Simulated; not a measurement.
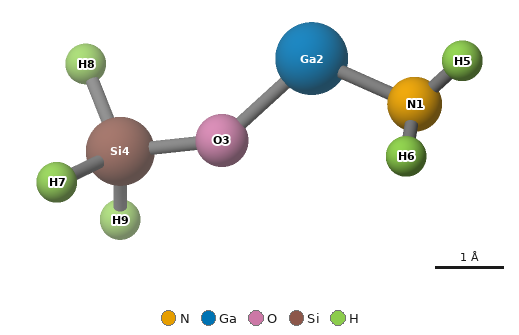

*The input geometry (ball-and-stick view, seen at a tilt; atoms are numbered from 1 in the order of the input). Sticks mark near contacts.*

## Molecular dynamics of GaSiNH₅O (part 1 of 2)

System: GaSiNH₅O, multiplicity 2, SMILES [NH2][Ga][O][SiH3].
Method: ROKS r2SCAN-d3bj/def2-SVP.

The geometry comes from this level: PBE0-D4/def2-TZVP. Figures and captions count atoms from 1; the log counts them from 0 in places.

**The input**
```yaml
crystal:
  periodic: [false, false, false]
  atoms:
    - {symbol: N, position_ang: [-0.167047, 2.531607, -0.817121]}
    - {symbol: Ga, position_ang: [0.778593, 1.175103, -0.013185]}
    - {symbol: O, position_ang: [-0.138753, -0.367100, 0.086614]}
    - {symbol: Si, position_ang: [-0.008006, -1.872669, 0.696449]}
    - {symbol: H, position_ang: [0.325876, 3.351479, -1.135720]}
    - {symbol: H, position_ang: [-0.876396, 2.257529, -1.483843]}
    - {symbol: H, position_ang: [-0.235511, -2.874415, -0.380111]}
    - {symbol: H, position_ang: [1.342465, -2.114657, 1.281670]}
    - {symbol: H, position_ang: [-1.021212, -2.086878, 1.765248]}
basis:
  gaussian: {orbitals: def2-SVP}
magnetization: {spin_polarized: false, initial_magnetization: 1}
hamiltonian: {xc: {name: r2SCAN}, dispersion: d3bj}
md: {timestep: 1 fs, n_steps: 30, ensemble: nve, temperature: 500, initial_velocities: maxwell_boltzmann, seed: 501}
```

Launch command:
```bash
dft run in.yaml --threads 4 --pin off --events-out ev --progress --plain --max-ram 10444MiB
```

**What the program printed**
```
Warning: the engine holds no damping parameters fitted to this dispersion correction and functional, so the run takes those fitted to r2scan beside the three-body term, which d3bj leaves out (hamiltonian.dispersion, under Limitations)
Functional definition: r2SCAN
  name "r2SCAN"
  cite "Furness, Kaplan, Ning, Perdew & Sun, J. Phys. Chem. Lett. 11, 8208 (2020) doi:10.1021/acs.jpclett.0c02405"
  cite "Furness, Kaplan, Ning, Perdew & Sun, J. Phys. Chem. Lett. 11, 9248 (2020) doi:10.1021/acs.jpclett.0c03077"
  parent r2scan
  parameter k0 = 0.174
  parameter k1 = 0.065
  parameter a1 = 4.9479
  exchange = r2scan_x(k0 = k0, k1 = k1, a1 = a1)
  correlation = r2scan_c
1156 factors; their error is unknown
mean field evaluation 1: about -63847.3391 eV, gradient 8.1e1 eV
mean field evaluation 2: about -63768.7230 eV, gradient 1.8e2 eV
mean field evaluation 4: about -63859.9108 eV, gradient 1.7e1 eV
mean field evaluation 8: about -63860.5986 eV, gradient 2.0e-1 eV
mean field evaluation 16: about -63860.5295 eV, gradient 1.3e-4 eV
mean field evaluation 32: about -63831.9676 eV, gradient 6.4e1 eV
mean field -63860.52949117 eV, -2346.8311725791 hartree, gradient 3.0e-5 eV, S^2 0.750000; 1 other end points of the search recorded, 0 dependent functions left out
the calculation of the forces begins
reference -63860.52950613 eV, -2346.8311731287 hartree; 33, 32 occupied and 70, 71 virtual orbitals, 1156 factors
md step     0: t =     0.00 fs  T =   500.0 K  F+E_penalty+E_count = -63860.57498316 eV  E_kin = 0.452410 eV  conserved = -63860.12257316 eV  (70 SCF iters)
these checks for a lower state are left out or cut short: starts, cluster_reference, orbital_swaps, neighbouring_geometries, increment
1156 factors; their error is unknown
mean field -63860.51260630 eV, -2346.8305520713 hartree, gradient 2.2e-5 eV, S^2 0.750000; 0 other end points of the search recorded, 0 dependent functions left out
the calculation of the forces begins
reference -63860.51262126 eV, -2346.8305526211 hartree; 33, 32 occupied and 70, 71 virtual orbitals, 1156 factors
md step     1: t =     1.00 fs  T =   482.9 K  F+E_penalty+E_count = -63860.55806297 eV  E_kin = 0.436905 eV  conserved = -63860.12115778 eV  (32 SCF iters)
[... from here on the SCF iterations and repeated set-up lines of each step are left out, up to the last step ...]
md step     2: t =     2.00 fs  T =   451.5 K  F+E_penalty+E_count = -63860.52831551 eV  E_kin = 0.408496 eV  conserved = -63860.11981921 eV  (33 SCF iters)
md step     3: t =     3.00 fs  T =   425.2 K  F+E_penalty+E_count = -63860.50497609 eV  E_kin = 0.384716 eV  conserved = -63860.12026011 eV  (33 SCF iters)
md step     4: t =     4.00 fs  T =   400.5 K  F+E_penalty+E_count = -63860.48325719 eV  E_kin = 0.362349 eV  conserved = -63860.12090775 eV  (32 SCF iters)
md step     5: t =     5.00 fs  T =   368.4 K  F+E_penalty+E_count = -63860.45404012 eV  E_kin = 0.333341 eV  conserved = -63860.12069926 eV  (32 SCF iters)
md step     6: t =     6.00 fs  T =   332.3 K  F+E_penalty+E_count = -63860.42061682 eV  E_kin = 0.300673 eV  conserved = -63860.11994360 eV  (32 SCF iters)
md step     7: t =     7.00 fs  T =   303.6 K  F+E_penalty+E_count = -63860.39433645 eV  E_kin = 0.274687 eV  conserved = -63860.11964929 eV  (34 SCF iters)
md step     8: t =     8.00 fs  T =   285.7 K  F+E_penalty+E_count = -63860.37895545 eV  E_kin = 0.258511 eV  conserved = -63860.12044418 eV  (34 SCF iters)
md step     9: t =     9.00 fs  T =   268.4 K  F+E_penalty+E_count = -63860.36353684 eV  E_kin = 0.242831 eV  conserved = -63860.12070570 eV  (32 SCF iters)
md step    10: t =    10.00 fs  T =   249.7 K  F+E_penalty+E_count = -63860.34529787 eV  E_kin = 0.225903 eV  conserved = -63860.11939439 eV  (33 SCF iters)
md step    11: t =    11.00 fs  T =   246.3 K  F+E_penalty+E_count = -63860.34184070 eV  E_kin = 0.222825 eV  conserved = -63860.11901544 eV  (33 SCF iters)
md step    12: t =    12.00 fs  T =   262.9 K  F+E_penalty+E_count = -63860.35827415 eV  E_kin = 0.237903 eV  conserved = -63860.12037079 eV  (32 SCF iters)
md step    13: t =    13.00 fs  T =   281.4 K  F+E_penalty+E_count = -63860.37582176 eV  E_kin = 0.254622 eV  conserved = -63860.12119975 eV  (33 SCF iters)
md step    14: t =    14.00 fs  T =   288.2 K  F+E_penalty+E_count = -63860.38161403 eV  E_kin = 0.260809 eV  conserved = -63860.12080509 eV  (33 SCF iters)
md step    15: t =    15.00 fs  T =   288.5 K  F+E_penalty+E_count = -63860.38105519 eV  E_kin = 0.261072 eV  conserved = -63860.11998333 eV  (34 SCF iters)
md step    16: t =    16.00 fs  T =   295.0 K  F+E_penalty+E_count = -63860.38660002 eV  E_kin = 0.266926 eV  conserved = -63860.11967447 eV  (34 SCF iters)
md step    17: t =    17.00 fs  T =   311.8 K  F+E_penalty+E_count = -63860.40250619 eV  E_kin = 0.282081 eV  conserved = -63860.12042545 eV  (34 SCF iters)
md step    18: t =    18.00 fs  T =   328.3 K  F+E_penalty+E_count = -63860.41813705 eV  E_kin = 0.297041 eV  conserved = -63860.12109619 eV  (34 SCF iters)
md step    19: t =    19.00 fs  T =   336.7 K  F+E_penalty+E_count = -63860.42502413 eV  E_kin = 0.304614 eV  conserved = -63860.12040984 eV  (34 SCF iters)
md step    20: t =    20.00 fs  T =   345.1 K  F+E_penalty+E_count = -63860.43238379 eV  E_kin = 0.312218 eV  conserved = -63860.12016565 eV  (34 SCF iters)
md step    21: t =    21.00 fs  T =   355.2 K  F+E_penalty+E_count = -63860.44284558 eV  E_kin = 0.321392 eV  conserved = -63860.12145322 eV  (34 SCF iters)
md step    22: t =    22.00 fs  T =   349.8 K  F+E_penalty+E_count = -63860.43854322 eV  E_kin = 0.316544 eV  conserved = -63860.12199884 eV  (32 SCF iters)
md step    23: t =    23.00 fs  T =   320.5 K  F+E_penalty+E_count = -63860.41097602 eV  E_kin = 0.290009 eV  conserved = -63860.12096712 eV  (33 SCF iters)
md step    24: t =    24.00 fs  T =   282.0 K  F+E_penalty+E_count = -63860.37478018 eV  E_kin = 0.255154 eV  conserved = -63860.11962644 eV  (34 SCF iters)
md step    25: t =    25.00 fs  T =   255.1 K  F+E_penalty+E_count = -63860.35006937 eV  E_kin = 0.230789 eV  conserved = -63860.11928079 eV  (34 SCF iters)
md step    26: t =    26.00 fs  T =   244.7 K  F+E_penalty+E_count = -63860.34175042 eV  E_kin = 0.221414 eV  conserved = -63860.12033626 eV  (34 SCF iters)
md step    27: t =    27.00 fs  T =   236.1 K  F+E_penalty+E_count = -63860.33478246 eV  E_kin = 0.213618 eV  conserved = -63860.12116488 eV  (34 SCF iters)
md step    28: t =    28.00 fs  T =   219.6 K  F+E_penalty+E_count = -63860.31874145 eV  E_kin = 0.198709 eV  conserved = -63860.12003239 eV  (34 SCF iters)
md step    29: t =    29.00 fs  T =   209.9 K  F+E_penalty+E_count = -63860.30923271 eV  E_kin = 0.189936 eV  conserved = -63860.11929707 eV  (34 SCF iters)
these checks for a lower state are left out or cut short: starts, cluster_reference, orbital_swaps, neighbouring_geometries, increment
1156 factors; their error is unknown
mean field evaluation 256: about -63860.2713 eV, gradient 3.1e-5 eV
mean field -63860.27132828 eV, -2346.8216852676 hartree, gradient 1.8e-5 eV, S^2 0.750000; 0 other end points of the search recorded, 0 dependent functions left out
the calculation of the forces begins
reference -63860.27134357 eV, -2346.8216858297 hartree; 33, 32 occupied and 70, 71 virtual orbitals, 1156 factors
1156 factors; their error is unknown
mean field evaluation 288: about -63848.4562 eV, gradient 6.6e1 eV
mean field -63860.27132828 eV, -2346.8216852676 hartree, gradient 1.8e-5 eV, S^2 0.750000; 2 other end points of the search recorded, 0 dependent functions left out
the calculation of the forces begins
reference -63860.27134357 eV, -2346.8216858297 hartree; 33, 32 occupied and 70, 71 virtual orbitals, 1156 factors
md step    30: t =    30.00 fs  T =   215.5 K  F+E_penalty+E_count = -63860.31567773 eV  E_kin = 0.194951 eV  conserved = -63860.12072637 eV  (71 SCF iters)
```

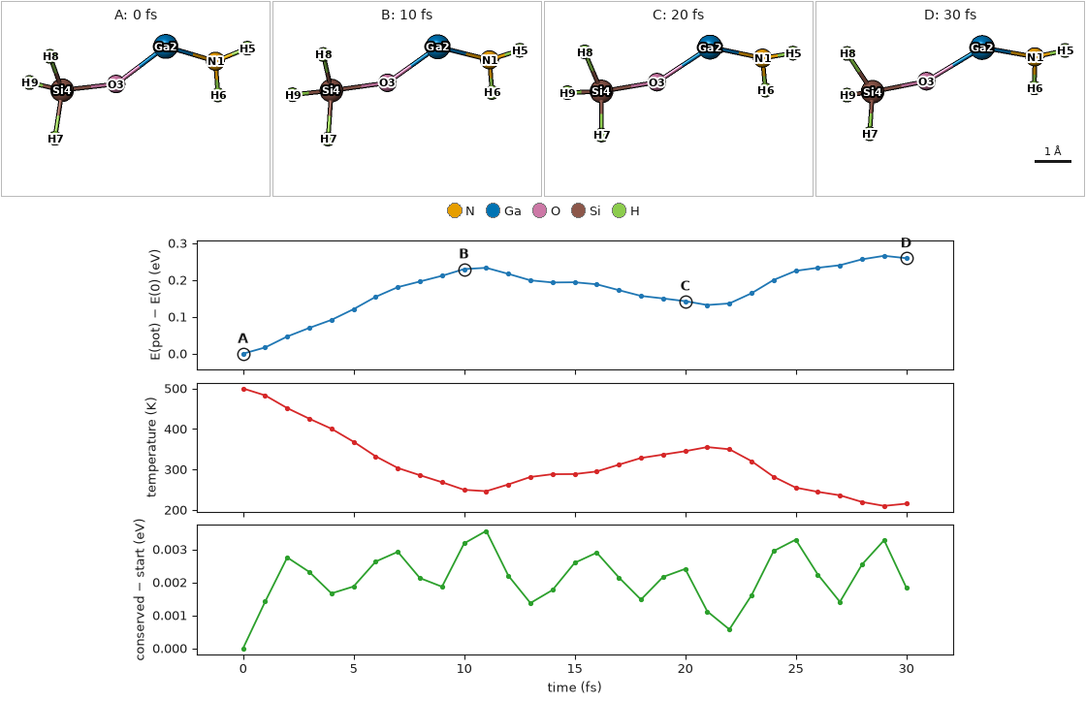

*Frames of the molecular dynamics (ball-and-stick, seen at a tilt) above the curves, on which the letters mark them.*

The trajectory kept here has 31 frames over 30 fs. The temperature starts at 500 K, ranges from 210 to 500 K and averages 287 K over the second half. The potential energy ends 0.259 eV above its first value. The conserved quantity stays within 0.0036 eV. After an unweighted best fit of the last frame on the first, the root-mean-square displacement is 0.27 Å, and H6 has moved furthest (0.47 Å).

```
Total energy: -63860.31569302 eV, -2346.8233156419 hartree
Atom 0 at    -0.066242     2.694257    -0.793979 Å, force    -1.145400    -1.197341     0.534217 eV/Å
Atom 1 at     0.748002     1.214197    -0.060217 Å, force     0.064786    -1.209975     0.330050 eV/Å
Atom 2 at    -0.095175    -0.433036     0.217581 Å, force     0.673104     1.323313    -0.468355 eV/Å
Atom 3 at    -0.006308    -2.005266     0.720592 Å, force    -0.351663     0.481740     0.377417 eV/Å
Atom 4 at     0.539963     3.291973    -1.317967 Å, force     0.298128     0.565355    -0.552533 eV/Å
Atom 5 at    -0.955986     2.474076    -1.267741 Å, force     0.502805     0.409577    -0.020653 eV/Å
Atom 6 at     0.145737    -2.958957    -0.413220 Å, force    -0.119866    -0.029720    -0.086745 eV/Å
Atom 7 at     1.037674    -2.352689     1.721422 Å, force     0.421792     0.150777    -0.034126 eV/Å
Atom 8 at    -1.255928    -2.144675     1.504999 Å, force    -0.343686    -0.493725    -0.079272 eV/Å
Dipole moment:     0.108776     0.352437    -0.347045 e Å
```

**Trajectory as extended XYZ (Å, eV, eV/Å), 31 frames, from step=0 to step=30**
```
9
Properties=species:S:1:pos:R:3:forces:R:3 step=0 time_fs=0.0 energy=-63860.57498 temperature=500.0
N    -0.1670    2.5316   -0.8171    0.1401  -0.3161   0.3990
Ga    0.7786    1.1751   -0.0132    0.0281   0.1632  -0.0322
O    -0.1388   -0.3671    0.0866   -0.1101   0.7622  -0.3320
Si   -0.0080   -1.8727    0.6964    0.0331  -0.6254   0.2501
H     0.3259    3.3515   -1.1357    0.1577   0.3149  -0.1215
H    -0.8764    2.2575   -1.4838   -0.2667  -0.0824  -0.2484
H    -0.2355   -2.8744   -0.3801   -0.0198  -0.1132  -0.0730
H     1.3425   -2.1147    1.2817    0.1207  -0.0500   0.0612
H    -1.0212   -2.0869    1.7652   -0.0830  -0.0531   0.0968
9
Properties=species:S:1:pos:R:3:forces:R:3 step=1 time_fs=1.0 energy=-63860.55806 temperature=482.9
N    -0.1654    2.5423   -0.8186   -0.4993  -1.1105   0.3645
Ga    0.7778    1.1758   -0.0144   -0.0071   0.2419  -0.0692
O    -0.1333   -0.3674    0.0886   -0.2028   0.6032  -0.2191
Si   -0.0101   -1.8782    0.7002    0.3342  -0.3798   0.0228
H     0.3472    3.3353   -1.1364    0.3788   0.7970  -0.3988
H    -0.8963    2.2600   -1.4792    0.2110   0.1625   0.1030
H    -0.2299   -2.8668   -0.3765   -0.0089  -0.2377  -0.2332
H     1.3507   -2.1013    1.2767    0.0376  -0.0773   0.0906
H    -1.0274   -2.1359    1.7342   -0.2434   0.0005   0.3394
9
Properties=species:S:1:pos:R:3:forces:R:3 step=2 time_fs=2.0 energy=-63860.52832 temperature=451.5
N    -0.1641    2.5522   -0.8198   -0.7973  -1.4070   0.2680
Ga    0.7769    1.1766   -0.0157   -0.0296   0.3196  -0.1014
O    -0.1281   -0.3673    0.0904   -0.2977   0.4175  -0.1017
Si   -0.0122   -1.8838    0.7039    0.5810  -0.1604  -0.1679
H     0.3722    3.3267   -1.1410    0.3472   0.8397  -0.5037
H    -0.9143    2.2641   -1.4735    0.5906   0.3590   0.3381
H    -0.2243   -2.8614   -0.3750    0.0113  -0.3220  -0.3557
H     1.3594   -2.0887    1.2726   -0.0607  -0.1031   0.1133
H    -1.0360   -2.1849    1.7064   -0.3448   0.0568   0.5111
9
Properties=species:S:1:pos:R:3:forces:R:3 step=3 time_fs=3.0 energy=-63860.50498 temperature=425.2
N    -0.1634    2.5612   -0.8208   -0.5685  -1.1450   0.1658
Ga    0.7761    1.1774   -0.0170   -0.0404   0.3965  -0.1300
O    -0.1229   -0.3670    0.0921   -0.3916   0.2146   0.0156
Si   -0.0140   -1.8895    0.7076    0.7208  -0.0081  -0.3167
H     0.4006    3.3262   -1.1503    0.0097   0.4354  -0.4028
H    -0.9265    2.2715   -1.4646    0.7395   0.4511   0.3684
H    -0.2187   -2.8591   -0.3770    0.0417  -0.3457  -0.4126
H     1.3674   -2.0771    1.2695   -0.1598  -0.1289   0.1329
H    -1.0478   -2.2333    1.6835   -0.3515   0.1301   0.5792
9
Properties=species:S:1:pos:R:3:forces:R:3 step=4 time_fs=4.0 energy=-63860.48326 temperature=400.5
N    -0.1630    2.5693   -0.8217    0.0585  -0.5988   0.1575
Ga    0.7752    1.1783   -0.0183   -0.0441   0.4725  -0.1562
O    -0.1181   -0.3666    0.0939   -0.4809   0.0059   0.1280
Si   -0.0156   -1.8952    0.7112    0.7330   0.0548  -0.4340
H     0.4290    3.3298   -1.1635   -0.4640  -0.1311  -0.1914
H    -0.9317    2.2833   -1.4522    0.6192   0.4247   0.1916
H    -0.2126   -2.8601   -0.3830    0.0798  -0.3023  -0.3906
H     1.3740   -2.0667    1.2677   -0.2451  -0.1554   0.1531
H    -1.0631   -2.2805    1.6662   -0.2563   0.2297   0.5421
9
Properties=species:S:1:pos:R:3:forces:R:3 step=5 time_fs=5.0 energy=-63860.45404 temperature=368.4
N    -0.1626    2.5771   -0.8225    0.8202  -0.0867   0.3096
Ga    0.7744    1.1792   -0.0196   -0.0461   0.5446  -0.1810
O    -0.1135   -0.3662    0.0957   -0.5618  -0.1968   0.2315
Si   -0.0169   -1.9008    0.7147    0.6347   0.0348  -0.5404
H     0.4530    3.3322   -1.1786   -0.8491  -0.5639   0.0075
H    -0.9310    2.2992   -1.4379    0.2712   0.2998  -0.1349
H    -0.2058   -2.8640   -0.3926    0.1203  -0.2024  -0.2961
H     1.3781   -2.0578    1.2674   -0.3052  -0.1822   0.1764
H    -1.0807   -2.3255    1.6540   -0.0842   0.3529   0.4275
9
Properties=species:S:1:pos:R:3:forces:R:3 step=6 time_fs=6.0 energy=-63860.42062 temperature=332.3
N    -0.1617    2.5847   -0.8231    1.4403   0.1902   0.5790
Ga    0.7735    1.1803   -0.0209   -0.0504   0.6070  -0.2043
O    -0.1092   -0.3658    0.0977   -0.6311  -0.3834   0.3235
Si   -0.0180   -1.9065    0.7179    0.4680  -0.0369  -0.6535
H     0.4688    3.3292   -1.1935   -1.0042  -0.7152   0.1157
H    -0.9277    2.3179   -1.4250   -0.1675   0.1309  -0.4892
H    -0.1978   -2.8699   -0.4051    0.1568  -0.0697  -0.1526
H     1.3794   -2.0507    1.2688   -0.3325  -0.2084   0.2042
H    -1.0992   -2.3671    1.6460    0.1205   0.4856   0.2772
9
Properties=species:S:1:pos:R:3:forces:R:3 step=7 time_fs=7.0 energy=-63860.39434 temperature=303.6
N    -0.1597    2.5926   -0.8233    1.6414   0.1256   0.8299
Ga    0.7726    1.1814   -0.0223   -0.0583   0.6526  -0.2254
O    -0.1054   -0.3657    0.0999   -0.6865  -0.5457   0.4026
Si   -0.0190   -1.9121    0.7209    0.2797  -0.1199  -0.7795
H     0.4750    3.3193   -1.2074   -0.8753  -0.5538   0.0947
H    -0.9260    2.3379   -1.4167   -0.4740  -0.0038  -0.6974
H    -0.1883   -2.8764   -0.4191    0.1839   0.0682   0.0094
H     1.3775   -2.0455    1.2722   -0.3245  -0.2328   0.2365
H    -1.1165   -2.4041    1.6406    0.3136   0.6097   0.1293
9
Properties=species:S:1:pos:R:3:forces:R:3 step=8 time_fs=8.0 energy=-63860.37896 temperature=285.7
N    -0.1566    2.6005   -0.8229    1.2539  -0.2878   0.9417
Ga    0.7718    1.1825   -0.0237   -0.0686   0.6759  -0.2434
O    -0.1019   -0.3660    0.1023   -0.7267  -0.6781   0.4679
Si   -0.0198   -1.9178    0.7237    0.1078  -0.1786  -0.9131
H     0.4729    3.3042   -1.2204   -0.4784  -0.1239  -0.0647
H    -0.9288    2.3579   -1.4151   -0.4650  -0.0500  -0.6303
H    -0.1771   -2.8822   -0.4330    0.1981   0.1872   0.1606
H     1.3724   -2.0426    1.2778   -0.2838  -0.2538   0.2720
H    -1.1308   -2.4353    1.6364    0.4628   0.7092   0.0094
```

The run behind this (9 atoms in its input) took 87 s (wall time) on 4 threads of Arm Neoverse V2. The host was shared, and the program was a development build.
